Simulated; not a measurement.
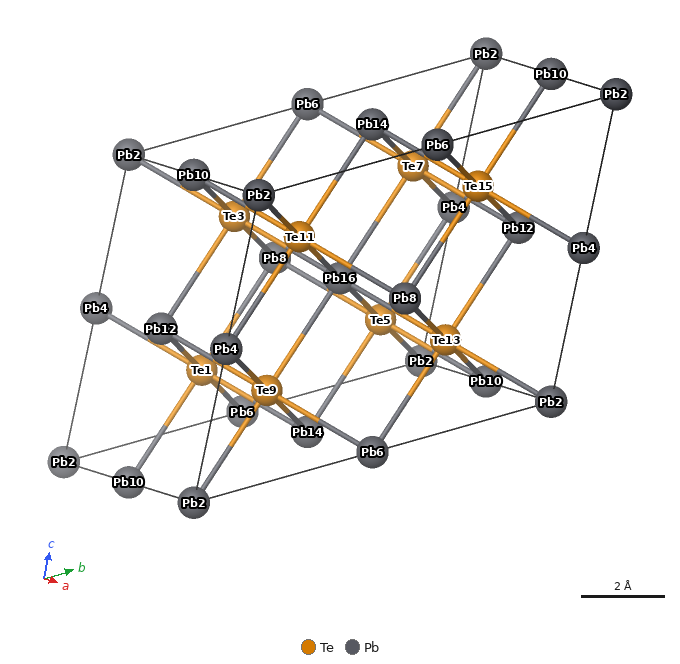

**Figure 1.** The starting structure (ball-and-stick view of the cell of the calculation, seen slightly off an axis; atoms are numbered from 1 in the order of the input). An atom can appear more than once, as a periodic image. Near neighbours in the periodic cell (some may lie outside the picture): Te has 6 Pb at 3.27 Å; Pb has 6 Te at 3.27 Å.

## Molecular dynamics, with input and output: PbTe (part 1 of 2)

System: PbTe (Fm-3m, 16 atoms in the cell).
Method: DFT, PBEsol, plane waves, PAW, no spin polarisation.

The structure derives from an entry of the Crystallography Open Database. The geometry comes from this level: r2SCAN. It belongs to a series of runs on one base structure; here: NVT, Langevin thermostat at 1300 K. Figures and captions count atoms from 1; the log counts them from 0 in places.

What the program printed:
```
Warning: md: disabling space-group detection — thermal motion breaks the input geometry's symmetry, so no spatial operation reduces the k-mesh or symmetrises the density; time reversal is kept, so that k and −k are solved as one point where they differ and the mesh holds both, and exact exchange and, on two spinor components, a DFT+U term hold to it where the run has them: on two components no moment then forms, and a state that bears one, which a typed moment (crystal.atoms[].spin; refused beside efield: under a hybrid functional) reaches, can lie lower, under hf by electronvolts; crystal.symmetry.detect: false (a key that needs symmetry detection or time reversal refuses this as the deck is read) with time_reversal: false beside it drops time reversal too
band count auto-derived: 145 (N_el = 240.0; filled up to band 120; 144 by the electrons, moments and atoms)
Engine: dft, aarch64-unknown-linux-gnu
Pseudopotentials: kind: paw
Pseudopotential: Te, paw, valence charge 16, recommended cutoff 420 eV (normal), Te.paw
Pseudopotential: Pb, paw, valence charge 14, recommended cutoff 420 eV (normal), Pb.paw
Functional definition: PBEsol
  exchange = pbesol_x
  correlation = pbesol_c
Crystal: 16 atoms, lattice volume = 558.353 Å³
Basis set: ecut = 420 eV, 10969 PW (Γ), exchange–correlation on 128×128×128 points (8 copies of the dense FFT grid, shifted against one another)
Bands: 145, of which v1, the nominal top of the filled ones, is band 120 counted from 1 (119 counted from 0)
Symmetry: 1 space group operations
k-points: 8
Non-local potential: Te, projectors of the file, l = 0: 2, l = 1: 2, l = 2: 2, l = 3: 2
Non-local potential: Pb, projectors of the file, l = 0: 2, l = 1: 2, l = 2: 2, l = 3: 2
PAW form: soft (Blöchl's): semilocal exchange-correlation on the pseudo side does not see the compensation charge
PAW frozen core: Te, regenerated for the run's functional, and the local potential with it (the file was generated under x = pbe(κ = 0.804, μ = 0.2195149727645171), c = pbe(β = 0.06672455060314922))
PAW frozen core: Pb, regenerated for the run's functional, and the local potential with it (the file was generated under x = pbe(κ = 0.804, μ = 0.2195149727645171), c = pbe(β = 0.06672455060314922))
PAW one-centre angular grid: Te, 590 points (default); XC on 64 Gauss nodes
PAW one-centre angular grid: Pb, 590 points (default); XC on 64 Gauss nodes
Initial density: superposition of atomic densities (neutral atoms: chi_scale 0, normalization atom), corrected by the library's trained network
Initial wavefunctions: pseudopotential atomic-orbital guess
Functional: x = pbesol(κ = 0.804, μ = 0.12345679012345678), c = pbesol(β = 0.046)
SCF iter   1: F=—  HF=-149257.369503 eV  |F-HF|=—  |Δ(HF+E_count)|=         —  Δρ=2.16e-3  dr2=5.06e-2  ethr=1.77e-3  ⟨swp⟩=7.0  Hψ=4539  notcnv=0  defer=1
preconditioner: auto → Resta (q_TF=auto, 2.370 Å⁻¹)  ε∞=3.0  [insulator: Δε(μ)=0.715 eV  Ē_g=13.950 eV  σ=0.112 eV  W_gap=0.92  n_scr=136 (ndim 8)  ℏωp=19.9 eV  f_vac=0.017  D(μ)=0.74/eV (n_scr^D=0)  ε∞_Penn≈3.0]
SCF iter   2: F=—  HF=-149257.341114 eV  |F-HF|=—  |Δ(HF+E_count)|=   2.84e-2  Δρ=1.07e-3  dr2=7.92e-3  ethr=2.11e-5  ⟨swp⟩=2.0  Hψ=1931  notcnv=0  defer=1
SCF iter   3: F=—  HF=-149257.340377 eV  |F-HF|=—  |Δ(HF+E_count)|=   7.37e-4  Δρ=2.90e-4  dr2=5.73e-4  ethr=3.30e-6  ⟨swp⟩=2.0  Hψ=1774  notcnv=0  defer=1
SCF iter   4: F=—  HF=-149257.340519 eV  |F-HF|=—  |Δ(HF+E_count)|=   1.42e-4  Δρ=1.29e-4  dr2=1.32e-4  ethr=2.39e-7  ⟨swp⟩=2.2  Hψ=2096  notcnv=0  defer=1
SCF iter   5: F=—  HF=-149257.340457 eV  |F-HF|=—  |Δ(HF+E_count)|=   6.18e-5  Δρ=1.82e-5  dr2=2.59e-6  ethr=5.48e-8  ⟨swp⟩=2.0  Hψ=1453  notcnv=0  defer=1
SCF iter   6: F=—  HF=-149257.340691 eV  |F-HF|=—  |Δ(HF+E_count)|=   2.34e-4  Δρ=6.43e-6  dr2=6.70e-7  ethr=1.08e-9  ⟨swp⟩=2.2  Hψ=2056  notcnv=0  defer=1
SCF iter   7: F=—  HF=-149257.340691 eV  |F-HF|=—  |Δ(HF+E_count)|=   4.67e-8  Δρ=2.91e-6  dr2=9.20e-8  ethr=2.79e-10  ⟨swp⟩=3.0  Hψ=2143  notcnv=0  defer=1
SCF iter   8: F=-149257.340691 eV  HF=-149257.340691 eV  |F-HF|=1.16e-10  |Δ(HF+E_count)|=   2.29e-8  Δρ=6.73e-7  dr2=3.52e-9  ethr=6.67e-12  ⟨swp⟩=4.5  Hψ=3789  notcnv=0
SCF 1 converged in 8 iterations: F = -149257.340691 eV  dr2 = 3.52e-9
  greatest PAW one-centre occupation: 0.998 electrons in one spin orbital (limit 2), on the Te atom at site 10 (counted from 0), in its partial waves of l = 2
md step     0: t =     0.00 fs  T =  1218.8 K  F+E_penalty+E_count = -149257.34069083 eV  E_kin = 2.520570 eV  (8 SCF iters)
Initial density: handed on by an earlier stage of this run
Initial wavefunctions: those handed on with the density
iter 1 solved again at ethr=3.78e-7 eV; its pass at ethr=3.10e-3 eV (dr2=9.08e-4 eV) is discarded
SCF iter   1: F=—  HF=-149257.339925 eV  |F-HF|=—  |Δ(HF+E_count)|=         —  Δρ=2.27e-4  dr2=1.20e-3  ethr=3.78e-7  ⟨swp⟩=5.0  Hψ=6957  notcnv=0
preconditioner: auto → Resta (q_TF=auto, 2.370 Å⁻¹)  ε∞=3.0  [insulator: Δε(μ)=0.734 eV  Ē_g=13.960 eV  σ=0.112 eV  W_gap=0.93  n_scr=136 (ndim 8)  ℏωp=19.9 eV  f_vac=0.013  D(μ)=0.68/eV (n_scr^D=0)  ε∞_Penn≈3.0]
SCF iter   2: F=—  HF=-149257.339686 eV  |F-HF|=—  |Δ(HF+E_count)|=   2.39e-4  Δρ=1.03e-4  dr2=9.33e-5  ethr=3.78e-7  ⟨swp⟩=2.0  Hψ=1357  notcnv=0
SCF iter   3: F=—  HF=-149257.339675 eV  |F-HF|=—  |Δ(HF+E_count)|=   1.10e-5  Δρ=4.78e-5  dr2=1.64e-5  ethr=3.89e-8  ⟨swp⟩=2.1  Hψ=1478  notcnv=0
SCF iter   4: F=—  HF=-149257.339878 eV  |F-HF|=—  |Δ(HF+E_count)|=   2.03e-4  Δρ=1.02e-5  dr2=7.78e-7  ethr=6.82e-9  ⟨swp⟩=2.1  Hψ=1447  notcnv=0
SCF iter   5: F=—  HF=-149257.339878 eV  |F-HF|=—  |Δ(HF+E_count)|=   1.04e-7  Δρ=2.68e-6  dr2=6.54e-8  ethr=3.24e-10  ⟨swp⟩=2.0  Hψ=2131  notcnv=0
SCF iter   6: F=-149257.339878 eV  HF=-149257.339878 eV  |F-HF|=1.28e-9  |Δ(HF+E_count)|=   1.93e-8  Δρ=9.93e-7  dr2=9.86e-9  ethr=6.67e-12  ⟨swp⟩=5.1  Hψ=3961  notcnv=0
SCF 2 converged in 6 iterations: F = -149257.339878 eV  dr2 = 9.86e-9
  greatest PAW one-centre occupation: 0.998 electrons in one spin orbital (limit 2), on the Te atom at site 4 (counted from 0), in its partial waves of l = 2
md step     1: t =     1.50 fs  T =  1239.8 K  F+E_penalty+E_count = -149257.33987779 eV  E_kin = 2.564021 eV  (6 SCF iters)
[... from here on the SCF iterations and repeated set-up lines of each step are left out, up to the last step ...]
SCF 3 converged in 6 iterations: F = -149257.337431 eV  dr2 = 1.07e-8
md step     2: t =     3.00 fs  T =  1181.7 K  F+E_penalty+E_count = -149257.33743050 eV  E_kin = 2.444035 eV  (6 SCF iters)
SCF 4 converged in 6 iterations: F = -149257.333537 eV  dr2 = 9.74e-9
md step     3: t =     4.50 fs  T =  1190.8 K  F+E_penalty+E_count = -149257.33353745 eV  E_kin = 2.462710 eV  (6 SCF iters)
SCF 5 converged in 6 iterations: F = -149257.328307 eV  dr2 = 1.00e-8
md step     4: t =     6.00 fs  T =  1192.2 K  F+E_penalty+E_count = -149257.32830749 eV  E_kin = 2.465740 eV  (6 SCF iters)
SCF 6 converged in 4 iterations: F = -149257.321602 eV  dr2 = 9.68e-9
md step     5: t =     7.50 fs  T =  1150.4 K  F+E_penalty+E_count = -149257.32160218 eV  E_kin = 2.379127 eV  (4 SCF iters)
SCF 7 converged in 4 iterations: F = -149257.313343 eV  dr2 = 8.19e-9
md step     6: t =     9.00 fs  T =  1188.8 K  F+E_penalty+E_count = -149257.31334283 eV  E_kin = 2.458705 eV  (4 SCF iters)
SCF 8 converged in 4 iterations: F = -149257.303638 eV  dr2 = 6.19e-9
md step     7: t =    10.50 fs  T =  1152.8 K  F+E_penalty+E_count = -149257.30363764 eV  E_kin = 2.384245 eV  (4 SCF iters)
SCF 9 converged in 4 iterations: F = -149257.292705 eV  dr2 = 1.01e-8
md step     8: t =    12.00 fs  T =  1147.8 K  F+E_penalty+E_count = -149257.29270471 eV  E_kin = 2.373919 eV  (4 SCF iters)
SCF 10 converged in 4 iterations: F = -149257.280566 eV  dr2 = 1.03e-8
md step     9: t =    13.50 fs  T =  1156.9 K  F+E_penalty+E_count = -149257.28056622 eV  E_kin = 2.392676 eV  (4 SCF iters)
SCF 11 converged in 6 iterations: F = -149257.267342 eV  dr2 = 9.50e-9
md step    10: t =    15.00 fs  T =  1108.1 K  F+E_penalty+E_count = -149257.26734228 eV  E_kin = 2.291691 eV  (6 SCF iters)
SCF 12 converged in 4 iterations: F = -149257.253760 eV  dr2 = 9.58e-9
md step    11: t =    16.50 fs  T =  1008.2 K  F+E_penalty+E_count = -149257.25375978 eV  E_kin = 2.085021 eV  (4 SCF iters)
SCF 13 converged in 4 iterations: F = -149257.240112 eV  dr2 = 1.22e-8
md step    12: t =    18.00 fs  T =   963.4 K  F+E_penalty+E_count = -149257.24011162 eV  E_kin = 1.992453 eV  (4 SCF iters)
SCF 14 converged in 4 iterations: F = -149257.226183 eV  dr2 = 7.40e-9
md step    13: t =    19.50 fs  T =   873.3 K  F+E_penalty+E_count = -149257.22618279 eV  E_kin = 1.806189 eV  (4 SCF iters)
SCF 15 converged in 4 iterations: F = -149257.211237 eV  dr2 = 9.12e-9
md step    14: t =    21.00 fs  T =   984.3 K  F+E_penalty+E_count = -149257.21123746 eV  E_kin = 2.035610 eV  (4 SCF iters)
SCF 16 converged in 5 iterations: F = -149257.194929 eV  dr2 = 1.24e-9
md step    15: t =    22.50 fs  T =   968.2 K  F+E_penalty+E_count = -149257.19492923 eV  E_kin = 2.002316 eV  (5 SCF iters)
SCF 17 converged in 4 iterations: F = -149257.178313 eV  dr2 = 1.05e-8
md step    16: t =    24.00 fs  T =   905.0 K  F+E_penalty+E_count = -149257.17831312 eV  E_kin = 1.871712 eV  (4 SCF iters)
SCF 18 converged in 4 iterations: F = -149257.161344 eV  dr2 = 6.22e-9
md step    17: t =    25.50 fs  T =   933.4 K  F+E_penalty+E_count = -149257.16134432 eV  E_kin = 1.930478 eV  (4 SCF iters)
SCF 19 converged in 4 iterations: F = -149257.144547 eV  dr2 = 1.04e-8
md step    18: t =    27.00 fs  T =   858.8 K  F+E_penalty+E_count = -149257.14454675 eV  E_kin = 1.776056 eV  (4 SCF iters)
SCF 20 converged in 4 iterations: F = -149257.128101 eV  dr2 = 6.84e-9
md step    19: t =    28.50 fs  T =   824.4 K  F+E_penalty+E_count = -149257.12810100 eV  E_kin = 1.705039 eV  (4 SCF iters)
SCF 21 converged in 6 iterations: F = -149257.110139 eV  dr2 = 9.05e-9
md step    20: t =    30.00 fs  T =   957.0 K  F+E_penalty+E_count = -149257.11013926 eV  E_kin = 1.979293 eV  (6 SCF iters)
SCF 22 converged in 4 iterations: F = -149257.090059 eV  dr2 = 7.54e-9
md step    21: t =    31.50 fs  T =  1091.3 K  F+E_penalty+E_count = -149257.09005938 eV  E_kin = 2.257079 eV  (4 SCF iters)
SCF 23 converged in 4 iterations: F = -149257.069164 eV  dr2 = 8.78e-9
md step    22: t =    33.00 fs  T =  1083.5 K  F+E_penalty+E_count = -149257.06916366 eV  E_kin = 2.240864 eV  (4 SCF iters)
SCF 24 converged in 4 iterations: F = -149257.048805 eV  dr2 = 8.59e-9
md step    23: t =    34.50 fs  T =  1053.4 K  F+E_penalty+E_count = -149257.04880454 eV  E_kin = 2.178570 eV  (4 SCF iters)
SCF 25 converged in 4 iterations: F = -149257.028560 eV  dr2 = 5.14e-9
md step    24: t =    36.00 fs  T =  1062.5 K  F+E_penalty+E_count = -149257.02856040 eV  E_kin = 2.197416 eV  (4 SCF iters)
SCF 26 converged in 4 iterations: F = -149257.006885 eV  dr2 = 9.11e-9
md step    25: t =    37.50 fs  T =  1149.4 K  F+E_penalty+E_count = -149257.00688482 eV  E_kin = 2.377123 eV  (4 SCF iters)
SCF 27 converged in 4 iterations: F = -149256.983921 eV  dr2 = 8.41e-9
md step    26: t =    39.00 fs  T =  1209.2 K  F+E_penalty+E_count = -149256.98392129 eV  E_kin = 2.500809 eV  (4 SCF iters)
SCF 28 converged in 4 iterations: F = -149256.959915 eV  dr2 = 5.92e-9
md step    27: t =    40.50 fs  T =  1154.0 K  F+E_penalty+E_count = -149256.95991539 eV  E_kin = 2.386557 eV  (4 SCF iters)
SCF 29 converged in 4 iterations: F = -149256.933984 eV  dr2 = 1.06e-8
md step    28: t =    42.00 fs  T =  1166.0 K  F+E_penalty+E_count = -149256.93398433 eV  E_kin = 2.411449 eV  (4 SCF iters)
SCF 30 converged in 4 iterations: F = -149256.905936 eV  dr2 = 4.09e-9
md step    29: t =    43.50 fs  T =  1128.2 K  F+E_penalty+E_count = -149256.90593599 eV  E_kin = 2.333326 eV  (4 SCF iters)
SCF 31 converged in 6 iterations: F = -149256.876055 eV  dr2 = 1.11e-8
md step    30: t =    45.00 fs  T =  1130.7 K  F+E_penalty+E_count = -149256.87605457 eV  E_kin = 2.338442 eV  (6 SCF iters)
SCF 32 converged in 5 iterations: F = -149256.846023 eV  dr2 = 1.33e-9
md step    31: t =    46.50 fs  T =  1194.4 K  F+E_penalty+E_count = -149256.84602274 eV  E_kin = 2.470238 eV  (5 SCF iters)
SCF 33 converged in 4 iterations: F = -149256.815586 eV  dr2 = 1.23e-8
md step    32: t =    48.00 fs  T =  1258.7 K  F+E_penalty+E_count = -149256.81558566 eV  E_kin = 2.603263 eV  (4 SCF iters)
SCF 34 converged in 4 iterations: F = -149256.785652 eV  dr2 = 9.36e-9
md step    33: t =    49.50 fs  T =  1200.0 K  F+E_penalty+E_count = -149256.78565183 eV  E_kin = 2.481772 eV  (4 SCF iters)
SCF 35 converged in 4 iterations: F = -149256.756752 eV  dr2 = 1.35e-8
md step    34: t =    51.00 fs  T =  1188.9 K  F+E_penalty+E_count = -149256.75675198 eV  E_kin = 2.458902 eV  (4 SCF iters)
SCF 36 converged in 4 iterations: F = -149256.728845 eV  dr2 = 9.45e-9
md step    35: t =    52.50 fs  T =  1064.6 K  F+E_penalty+E_count = -149256.72884493 eV  E_kin = 2.201851 eV  (4 SCF iters)
SCF 37 converged in 4 iterations: F = -149256.703349 eV  dr2 = 1.02e-8
md step    36: t =    54.00 fs  T =  1008.6 K  F+E_penalty+E_count = -149256.70334932 eV  E_kin = 2.086011 eV  (4 SCF iters)
SCF 38 converged in 4 iterations: F = -149256.678506 eV  dr2 = 8.66e-9
md step    37: t =    55.50 fs  T =  1010.0 K  F+E_penalty+E_count = -149256.67850623 eV  E_kin = 2.088828 eV  (4 SCF iters)
SCF 39 converged in 4 iterations: F = -149256.653702 eV  dr2 = 5.72e-9
md step    38: t =    57.00 fs  T =   937.0 K  F+E_penalty+E_count = -149256.65370185 eV  E_kin = 1.937878 eV  (4 SCF iters)
SCF 40 converged in 4 iterations: F = -149256.629286 eV  dr2 = 8.51e-9
md step    39: t =    58.50 fs  T =   926.4 K  F+E_penalty+E_count = -149256.62928626 eV  E_kin = 1.915900 eV  (4 SCF iters)
iter 1 solved again at ethr=1.43e-7 eV; its pass at ethr=3.10e-3 eV (dr2=3.44e-4 eV) is discarded
SCF iter   1: F=—  HF=-149256.605832 eV  |F-HF|=—  |Δ(HF+E_count)|=         —  Δρ=1.92e-4  dr2=4.36e-4  ethr=1.43e-7  ⟨swp⟩=3.5  Hψ=7065  notcnv=0
preconditioner: auto → Resta (q_TF=auto, 2.370 Å⁻¹)  ε∞=3.0  [insulator: Δε(μ)=0.749 eV  Ē_g=13.978 eV  σ=0.112 eV  W_gap=0.93  n_scr=136 (ndim 8)  ℏωp=19.9 eV  f_vac=0.014  D(μ)=0.41/eV (n_scr^D=0)  ε∞_Penn≈3.0]
SCF iter   2: F=—  HF=-149256.605735 eV  |F-HF|=—  |Δ(HF+E_count)|=   9.72e-5  Δρ=8.89e-5  dr2=6.53e-5  ethr=1.43e-7  ⟨swp⟩=2.0  Hψ=1760  notcnv=0
SCF iter   3: F=—  HF=-149256.605724 eV  |F-HF|=—  |Δ(HF+E_count)|=   1.04e-5  Δρ=3.03e-5  dr2=7.09e-6  ethr=2.72e-8  ⟨swp⟩=2.0  Hψ=1755  notcnv=0
SCF iter   4: F=—  HF=-149256.605926 eV  |F-HF|=—  |Δ(HF+E_count)|=   2.02e-4  Δρ=8.44e-6  dr2=7.17e-7  ethr=2.95e-9  ⟨swp⟩=2.0  Hψ=1334  notcnv=0
SCF iter   5: F=—  HF=-149256.605926 eV  |F-HF|=—  |Δ(HF+E_count)|=   2.79e-8  Δρ=2.27e-6  dr2=4.37e-8  ethr=2.99e-10  ⟨swp⟩=2.6  Hψ=1891  notcnv=0
SCF iter   6: F=-149256.605927 eV  HF=-149256.605927 eV  |F-HF|=2.85e-9  |Δ(HF+E_count)|=   1.68e-8  Δρ=8.18e-7  dr2=8.10e-9  ethr=6.67e-12  ⟨swp⟩=5.0  Hψ=3948  notcnv=0
SCF 41 converged in 6 iterations: F = -149256.605927 eV  dr2 = 8.10e-9
md step    40: t =    60.00 fs  T =   878.8 K  F+E_penalty+E_count = -149256.60592651 eV  E_kin = 1.817459 eV  (6 SCF iters)
```

The PBEsol dynamics run behind this (16 atoms in its input) needed 6.1 min on 4 threads of Arm Neoverse V1, with a peak memory of 2.3 GiB. The command was `dft run input.yaml --threads 4 --pin off --max-ram 3686MiB --backend cpu --events-out ev --progress --plain --runs-dir out`. The host was shared, so the time is rough. The program was a development build.
